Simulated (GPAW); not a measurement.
**Cost against accuracy in the optics of Cu3N**

How far do the settings move the optical read-outs of Cu3N? The cell comes from an older database entry, whose edges can differ from later determinations, mostly by under a per cent.

Program: GPAW 26.7.0. Level of theory: DFT, LDA, plane-wave PAW (GPAW data sets), scalar-relativistic, RPA, optical limit. Results are calculated unless marked as measured.

The database entry behind the starting cell differs from later determinations by our own check (0.1 to 0.3 % short, probably kX units), so it need not match the best structure at ambient conditions.

### 1. Starting point

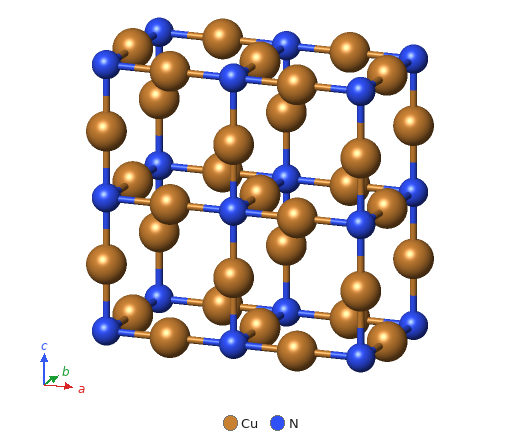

Start, viewed slightly off an axis; copper orange, nitrogen blue. 2×1×2 cells are drawn. Some periodic images of atoms are drawn too.

As a file:

```cif
data_structure
_symmetry_space_group_name_H-M 'Pm-3m'
_symmetry_Int_Tables_number 221
_cell_length_a 3.8070
_cell_length_b 3.8070
_cell_length_c 3.8070
_cell_angle_alpha 90.000
_cell_angle_beta 90.000
_cell_angle_gamma 90.000
_cell_volume 55.18
loop_
_atom_site_label
_atom_site_type_symbol
_atom_site_symmetry_multiplicity
_atom_site_Wyckoff_symbol
_atom_site_fract_x
_atom_site_fract_y
_atom_site_fract_z
_atom_site_occupancy
Cu1 Cu 3 d 0.00000 0.00000 0.50000 1
N1 N 1 a 0.00000 0.00000 0.00000 1
```

### 2. Bands for the response

At the fixed density, many empty bands are solved on the mesh of the response, since the spectrum sums over them.

This step: DFT, LDA, plane-wave PAW (GPAW data sets), scalar-relativistic, bands at fixed density (GPAW 26.7.0).

nscf.py

```python
from ase.dft.bandgap import bandgap
from gpaw import GPAW, FermiDirac

calc = GPAW('gs.gpw').fixed_density(kpts={'size': (8, 8, 8), 'gamma': True}, nbands=41, convergence={'bands': 35},
                                    occupations=FermiDirac(0.001), txt='nscf.txt')
print('gap (eV)', bandgap(calc, output=None)[0])
print('direct gap (eV)', bandgap(calc, direct=True, output=None)[0])
calc.write('full.gpw', mode='all')
```

Command:

```sh
$ OMP_NUM_THREADS=1 python nscf.py
```

Numbers of over 12 decimals in the logs are rounded to 6 here.

What it wrote:

```text
Diagonalizing LCAO Hamiltonian
Converting LCAO to pw mode
convergence criteria:
- Maximum integral of absolute [eigenst]ate change: 4e-08 eV^2 / valence electron
maximum number of iterations: 150

SCF iterations
|iter     |      energy | eigst |  dens |
|iter:   1||             | +2.50 |       |
|iter:   2||             | +1.44 |       |
|iter:   3||             | +0.50 |       |
[...]
|iter:  11||             | -6.20 |       |
|iter:  12||             | -6.99 |       |
|iter:  13||             | -7.51c|       |
SCF steps: 13
  __  _  _
 | _ |_)|_||  |
 |__||  | ||/\| - 26.7.0

Versions:
  Python: 3.12.14
  ASE:    3.29.0
  Numpy:  2.5.5
  Scipy:  1.18.1
  Libxc:  7.0.0

Input parameters:
  mode=PW(ecut=400.0),
  convergence={'bands': 35},
  gpts=array([18, 18, 18]),
  kpts=MonkhorstPack(size=(8, 8, 8), gamma=True),
  maxiter=150,
  nbands=41,
  occupations=Occupations(name='fermi-dirac', width=0.001, fixmagmom=False),
  parallel={},
  xc=XC(name='LDA')

--- standard output ---
gap (eV) 0.162534
direct gap (eV) 0.687869
```

The job ended after 21 s (1 thread of Intel Xeon 6975P-C (Granite Rapids), shared host; peak memory 0.17 GiB).

This step gave:

```
gap on the k-mesh      : 0.1625 eV
direct gap on the mesh : 0.6879 eV
```

### 3. Dielectric function, RPA

Local fields let the induced charge screen the field inside the cell, which as a rule lowers ε, most along directions where the density is uneven.

This step: DFT, LDA, plane-wave PAW (GPAW data sets), scalar-relativistic, RPA, optical limit (GPAW 26.7.0).

df.py

```python
from gpaw.response.df import DielectricFunction

df = DielectricFunction('full.gpw', frequencies={'type': 'nonlinear', 'domega0': 0.03, 'omega2': 8},
                        ecut=50,
                        eta=0.15,
                        nbands=35,
                        txt='df.txt')
for direction in ['x']:
    df.get_dielectric_function(xc='RPA', direction=direction, filename=f'df_{direction}.csv')
```

Command:

```sh
$ OMP_NUM_THREADS=1 python df.py
```

What it wrote:

```text
Using integrator: PointIntegrator
NonLinearFrequencyDescriptor(from 0.000 to 39.119 eV, 432 points)
Nonperiodic BCs:  [False False False]
Using integrator: PointIntegrator
NonLinearFrequencyDescriptor(from 0.000 to 39.119 eV, 432 points)
Nonperiodic BCs:  [False False False]

Calculating chi0 body with:
    Ground state adapter containing:
    Number of spins: 1
    Number of kpoints: 512
    Number of irreducible kpoints: 35
    Number of completely occupied states: 19
    Number of partially occupied states: 19

    Linear response parametrization:
    q_c: [0.0, 0.0, 0.0]
[...]
Calculating chi0 optical extensions with:
    Ground state adapter containing:
    Number of spins: 1
    Number of kpoints: 512
    Number of irreducible kpoints: 35
    Number of completely occupied states: 19
    Number of partially occupied states: 19

    Linear response parametrization:
    Number of frequency points: 432
    Planewave cutoff: 50.0
    Number of bands: 35
    Number of planewaves: 33
    Broadening (eta): 0.15
Integrating chi0 head and wings.

Symmetries of q_c:
    Direct symmetries (Uq -> q): 48
    Indirect symmetries (TUq -> q): 0
In total 48 allowed symmetries.

35 groups of equivalent kpoints. 93.1640625% reduction.

Integral kind: spectral function wings
```

It took 4.8 s on 1 thread; peak memory 0.23 GiB.

Numbers from this step:

| Quantity | Value |
| --- | --- |
| electronic dielectric constant ε∞, mean over x, y and z (by symmetry where fewer were run) | 16.84 |

The Im ε, E ∥ x has structure finer than the step of the table below, so its rows give means over 1 eV, whole bins alone (the curve runs from 0 to 18.7 eV). Peaks (eV: height): 1.3: 21.0, 2.6: 11.4, 3.7: 10.2.

Sum at mesh points, not converged in k; values under the direct gap are tails of Lorentzian lines. The Im ε, E ∥ x by photon energy; means over each step:

```tsv
photon energy (eV)	Im ε, E ∥ x
1	11.3
2	8.15
3	7.87
4	6.76
5	4.59
6	4.44
7	3.68
8	3.03
9	2.91
10	2.47
11	1.59
12	1.28
13	1.21
14	0.910
15	0.738
16	0.598
17	0.444
18	0.480
```

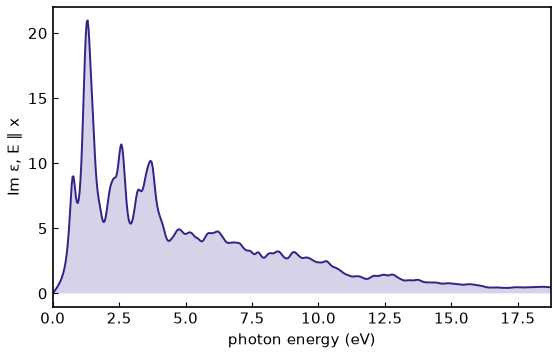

Im ε, E ∥ x against photon energy.

### 4. Broadening, 0.02 eV

The broadening is typed; it stands in for lifetimes and for the finite mesh, and it sets peak heights.

Edit df.py of step 3 so:

```diff
@@ -4,3 +4,3 @@
                         ecut=50,
-                        eta=0.15,
+                        eta=0.02,
                         nbands=35,
```

Command:

```sh
$ OMP_NUM_THREADS=1 python df.py
```

What it wrote:

```text
Using integrator: PointIntegrator
NonLinearFrequencyDescriptor(from 0.000 to 39.119 eV, 432 points)
Nonperiodic BCs:  [False False False]
Using integrator: PointIntegrator
NonLinearFrequencyDescriptor(from 0.000 to 39.119 eV, 432 points)
Nonperiodic BCs:  [False False False]

Calculating chi0 body with:
    Ground state adapter containing:
    Number of spins: 1
    Number of kpoints: 512
    Number of irreducible kpoints: 35
    Number of completely occupied states: 19
    Number of partially occupied states: 19

    Linear response parametrization:
    q_c: [0.0, 0.0, 0.0]
[...]
Calculating chi0 optical extensions with:
    Ground state adapter containing:
    Number of spins: 1
    Number of kpoints: 512
    Number of irreducible kpoints: 35
    Number of completely occupied states: 19
    Number of partially occupied states: 19

    Linear response parametrization:
    Number of frequency points: 432
    Planewave cutoff: 50.0
    Number of bands: 35
    Number of planewaves: 33
    Broadening (eta): 0.02
Integrating chi0 head and wings.

Symmetries of q_c:
    Direct symmetries (Uq -> q): 48
    Indirect symmetries (TUq -> q): 0
In total 48 allowed symmetries.

35 groups of equivalent kpoints. 93.1640625% reduction.

Integral kind: spectral function wings
```

It took 4.5 s on 1 thread; peak memory 0.23 GiB.

Read-outs, printed or worked out from the files:

- electronic dielectric constant ε∞, mean over x, y and z (by symmetry where fewer were run): 17.04

The Im ε has structure finer than the step of the table below, so its rows give means over 1 eV, whole bins alone (the curve runs from 0 to 18.7 eV). Peaks (eV: height): base run 1.3: 21.0, 2.6: 11.4, 3.7: 10.2; broadening, 0.02 eV 0.7: 38.5, 1.3: 43.6, 1.5: 23.6, 2.2: 15.1, 2.3: 15.6, 2.6: 23.0, 3.8: 17.4.

The runs together. The Im ε by photon energy; means over each step:

```tsv
photon energy (eV)	base run	broadening, 0.02 eV
1	11.3	14.1
2	8.15	6.83
3	7.87	8.36
4	6.76	7.19
5	4.59	4.70
6	4.44	4.55
7	3.68	3.70
8	3.03	2.98
9	2.91	2.93
10	2.47	2.57
11	1.59	1.52
12	1.28	1.25
13	1.21	1.20
14	0.910	0.901
15	0.738	0.707
16	0.598	0.588
17	0.444	0.420
18	0.480	0.471
```

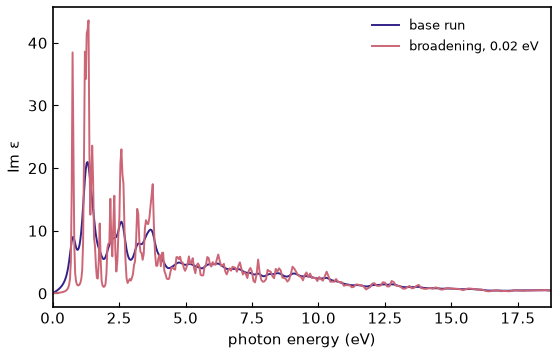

Im ε against photon energy.

ε∞ goes from 16.8 to 17.0, at about the same cost with the bands' step included (this step alone took 4.5 s, against 4.8 s).

### 5. A changed input

In this try the input is made faulty on purpose, to show what that does.

Edit df.py of step 4 so:

```diff
@@ -3,4 +3,4 @@
 df = DielectricFunction('full.gpw', frequencies={'type': 'nonlinear', 'domega0': 0.03, 'omega2': 8},
-                        ecut=50,
-                        eta=0.02,
+                        ecut=1,
+                        eta=0.15,
                         nbands=35,
```

Command:

```sh
$ OMP_NUM_THREADS=1 python df.py
```

What it wrote:

```text
Using integrator: PointIntegrator
NonLinearFrequencyDescriptor(from 0.000 to 39.119 eV, 432 points)
Nonperiodic BCs:  [False False False]
Using integrator: PointIntegrator
NonLinearFrequencyDescriptor(from 0.000 to 39.119 eV, 432 points)
Nonperiodic BCs:  [False False False]

Calculating chi0 body with:
    Ground state adapter containing:
    Number of spins: 1
    Number of kpoints: 512
    Number of irreducible kpoints: 35
    Number of completely occupied states: 19
    Number of partially occupied states: 19

    Linear response parametrization:
    q_c: [0.0, 0.0, 0.0]
    Number of frequency points: 432
    Planewave cutoff: 1.0
    Number of bands: 35
    Number of planewaves: 1
    Broadening (eta): 0.15

Integrating chi0 body.

Symmetries of q_c:
    Direct symmetries (Uq -> q): 48
    Indirect symmetries (TUq -> q): 0
In total 48 allowed symmetries.

35 groups of equivalent kpoints. 93.1640625% reduction.

Integral kind: spectral function

Calculating chi0 optical extensions with:
    Ground state adapter containing:
    Number of spins: 1
    Number of kpoints: 512
    Number of irreducible kpoints: 35
    Number of completely occupied states: 19
    Number of partially occupied states: 19

    Linear response parametrization:
    Number of frequency points: 432
    Planewave cutoff: 1.0
    Number of bands: 35
    Number of planewaves: 1
    Broadening (eta): 0.15
Integrating chi0 head and wings.

Symmetries of q_c:
    Direct symmetries (Uq -> q): 48
    Indirect symmetries (TUq -> q): 0
In total 48 allowed symmetries.

35 groups of equivalent kpoints. 93.1640625% reduction.

Integral kind: spectral function wings
```

It took 4.2 s on 1 thread; peak memory 0.22 GiB.

The run finished. A setting was moved off its sound value on purpose, so it serves as a test and not as the result.

The fault put into the input: a local-field cutoff so low that hardly any G vector is left.

The base run's input doesn't have this fault.

ε∞ goes from 16.8 to 17.8, at about the same cost with the bands' step included (this step alone took 4.2 s, against 4.8 s).

The Im ε has structure finer than the step of the table below, so its rows give means over 1 eV, whole bins alone (the curve runs from 0 to 18.7 eV). Peaks (eV: height): sound run 1.3: 21.0, 2.6: 11.4, 3.7: 10.2; this run 1.3: 22.2, 2.6: 12.3, 3.7: 10.6.

The runs together. Table of Im ε by photon energy; means over each step:

```tsv
photon energy (eV)	sound run	this run
1	11.3	12.0
2	8.15	8.75
3	7.87	8.39
4	6.76	7.02
5	4.59	4.79
6	4.44	4.54
7	3.68	3.77
8	3.03	3.17
9	2.91	3.19
10	2.47	2.66
11	1.59	1.72
12	1.28	1.56
13	1.21	1.37
14	0.910	1.09
15	0.738	0.852
16	0.598	0.618
17	0.444	0.484
18	0.480	0.526
```

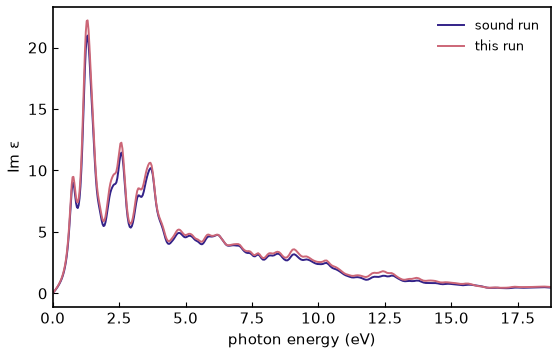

Im ε, plotted against photon energy.

### 6. Fewer bands

The geometry of step 3 again, with the band count changed.

How many empty bands does the window need?

df.py

```python
from gpaw.response.df import DielectricFunction

df = DielectricFunction('full.gpw', frequencies={'type': 'nonlinear', 'domega0': 0.03, 'omega2': 8},
                        ecut=50,
                        eta=0.15,
                        nbands=24,
                        txt='df.txt')
for direction in ['x']:
    df.get_dielectric_function(xc='RPA', direction=direction, filename=f'df_{direction}.csv')
```

Command:

```sh
$ OMP_NUM_THREADS=1 python df.py
```

What it wrote:

```text
Using integrator: PointIntegrator
NonLinearFrequencyDescriptor(from 0.000 to 25.286 eV, 366 points)
Nonperiodic BCs:  [False False False]
Using integrator: PointIntegrator
NonLinearFrequencyDescriptor(from 0.000 to 25.286 eV, 366 points)
Nonperiodic BCs:  [False False False]

Calculating chi0 body with:
    Ground state adapter containing:
    Number of spins: 1
    Number of kpoints: 512
    Number of irreducible kpoints: 35
    Number of completely occupied states: 19
    Number of partially occupied states: 19

    Linear response parametrization:
    q_c: [0.0, 0.0, 0.0]
[...]
Calculating chi0 optical extensions with:
    Ground state adapter containing:
    Number of spins: 1
    Number of kpoints: 512
    Number of irreducible kpoints: 35
    Number of completely occupied states: 19
    Number of partially occupied states: 19

    Linear response parametrization:
    Number of frequency points: 366
    Planewave cutoff: 50.0
    Number of bands: 24
    Number of planewaves: 33
    Broadening (eta): 0.15
Integrating chi0 head and wings.

Symmetries of q_c:
    Direct symmetries (Uq -> q): 48
    Indirect symmetries (TUq -> q): 0
In total 48 allowed symmetries.

35 groups of equivalent kpoints. 93.1640625% reduction.

Integral kind: spectral function wings
```

Run time: 3.9 s. Hardware: 1 thread; peak memory 0.23 GiB.

Numbers from this step:

```
electronic dielectric constant ε∞, mean over x, y and z (by symmetry where fewer were run) : 16.50
```

The runs together. Im ε against photon energy; read off at these points:

```tsv
photon energy (eV)	base run	fewer bands
0.0	0	0
0.8	8.73	8.69
1.0	7.57	7.52
1.3	20.9	20.8
2.0	5.95	5.93
2.6	11.3	11.4
3.0	5.63	5.64
3.7	10.1	10.2
4.0	6.14	6.20
5.0	4.56	4.62
6.0	4.63	4.71
7.0	3.87	-
8.0	2.80	-
9.0	3.08	-
10.0	2.38	-
11.0	1.50	-
12.0	1.28	-
13.0	1.20	-
14.0	0.862	-
15.0	0.761	-
16.0	0.621	-
17.0	0.422	-
18.0	0.478	-
```

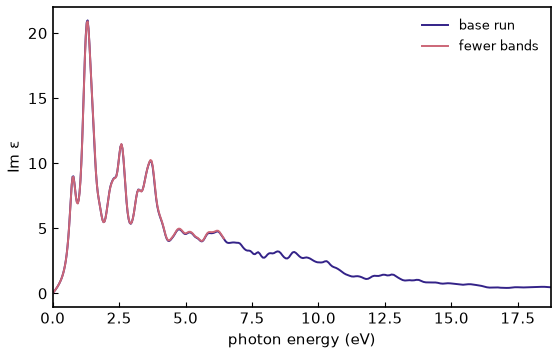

Im ε, plotted against photon energy.

ε∞ goes from 16.8 to 16.5, at about the same cost with the bands' step included (this step alone took 3.9 s, against 4.8 s).

### 7. Cost and result

Missteps, static runs and runs along another axis are left out of this table.

Times include the step that made the bands; memory is that of the last step alone.

Times are for 1 thread of Intel Xeon 6975P-C (Granite Rapids), shared host. Results by setting:

```tsv
no.	run	electronic dielectric constant ε∞, mean over x, y and z (by symmetry where fewer were run)	time	memory (GiB)
1	dielectric function, RPA	16.84	26 s	0.23
2	broadening, 0.02 eV	17.04	26 s	0.23
3	fewer bands	16.50	25 s	0.23
```

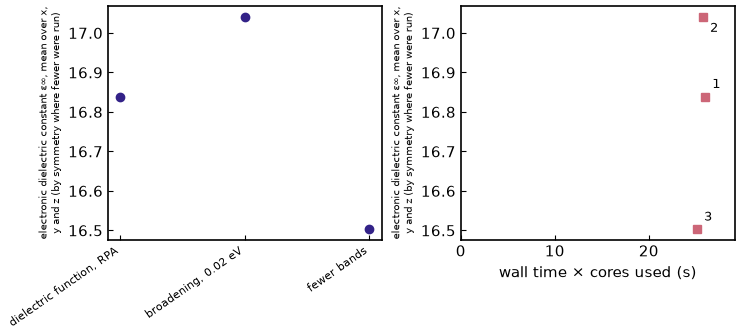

The series as plots; the last panel sets the first result against cost, with the runs numbered as in the table.

### 8. Results

| Property | Result |
| --- | --- |
| electronic dielectric constant ε∞, mean over x, y and z (by symmetry where fewer were run) (RPA) | 16.8 |

In words: ε∞, missteps apart, moves most in “fewer bands” (-2 %) and “broadening, 0.02 eV” (+1 %). On the mesh the gap is 0.16 eV and the least direct gap 0.69 eV, so on this mesh the band edges lie at different points. Across the runs of step 7 the electronic dielectric constant ε∞, mean over x, y and z (by symmetry where fewer were run) runs from 16.5 (fewer bands) to 17.0 (broadening, 0.02 eV). Excitons and phonon-assisted transitions are missing; LDA gaps are as a rule too small, which pulls the onset down and ε∞ up. The curves end at 19 eV, about where the summed bands run out. The gap is small and seen on the mesh alone; bands may touch between the points, and no carriers' term was added. In this version of GPAW the matrix elements of the optical limit are incomplete, which can lower ε − 1 by up to a tenth where first-row anions or d states rule, and shift it by more in d metals. In the base run the sum runs over mesh points 0.21 Å⁻¹ apart with no interpolation, so peaks are partly noise of the mesh; over so small a direct gap single mesh points weigh heavily, so ε∞, n and their changes from run to run can be far off.

[Machine, clock and banner lines and Python warnings are left out of the logs.]

[Logs are printed without paths, hosts, clocks, repeated set-up lines and the standing remarks that a program may print on its own settings, such as how far it seeks lower states.]

[Hosts, paths, dates, database ids (printed as entryN), source tags and the programs' standing remarks are cut or masked in the printed files.]
